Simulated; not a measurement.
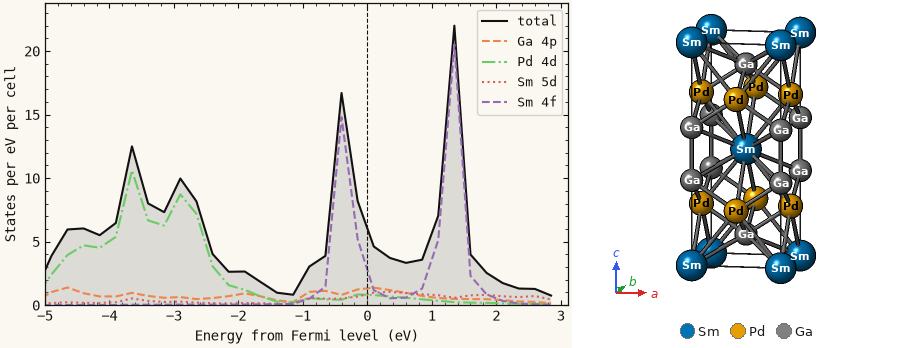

Source: calculation with the program.

Density of states, beside the structure. Energies are counted from the Fermi level. The partial curves are projected on Löwdin-orthogonalised atomic shells.

Input of the run:

```
crystal:
  lattice:
    - [-2.10998017, 2.10998017, 5.21065533]
    - [2.10998017, -2.10998017, 5.21065533]
    - [2.10998017, 2.10998017, -5.21065533]
  atoms:
    - { symbol: Sm, position: [0.0, 0.0, 0.0] }
    - { symbol: Pd, position: [0.75, 0.25, 0.5] }
    - { symbol: Pd, position: [0.25, 0.75, 0.5] }
    - { symbol: Ga, position: [0.3814, 0.3814, 0.0] }
    - { symbol: Ga, position: [0.6186, 0.6186, 0.0] }
kpoints:
  mp_grid: { grid: [5, 5, 6], shift: [0.0, 0.0, 0.0] }
magnetization:
  spin_polarized: false
scf:
  occupations: { method: fermi_dirac }
  lower_state_search: "off"
  max_iter: 200
hamiltonian:
  pseudopotentials: { kind: paw }
  xc: r2scan
basis:
  ecutwfc: 500
  fft_grid_basis: typed
output:
  forces: true
  stress: true
  eigenvalues: true
  bader: true
  populations: true
  elf: true
  write_potential: true
  volumetric_format: npy
  dos:
    e_range: [-12, 8]
    de: 0.05
    projected: { site_lists: { Ga: [Ga], Pd: [Pd], Sm: [Sm] } }
checkpoint:
  read: saved_state
```

Q: Metal or insulator, and how many states lie at the Fermi level?

A: It is a metal. The density of states at the Fermi level isn't well fixed here: it changes fast, and within 0.3 eV it runs from 3.9 to 13 per eV and cell.

Q: Where is the tallest peak in the window, and which states make it?

A: The tallest peak in the window is at 1.3 eV; by projected weight it is Sm 4f almost alone.

Q: Where is the centre of the Pd 4d band?

A: Over the range shown, the centre of the Pd 4d weight lies 3.1 eV below the Fermi level, and about 90 % of the shell is filled.

The open f shell carries no moment in this run, so this isn't likely the ground state. This magnetic state lies 1008 meV an atom above the lowest one found. The atoms aren't at rest in this cell (largest force 0.4 eV/Å), so the relaxed material can differ. Spin-orbit coupling is left out, which matters for Sm.

The run behind this (5 atoms in its input) took 19 min (wall time) on one thread (processor not recorded). The program was a development build.
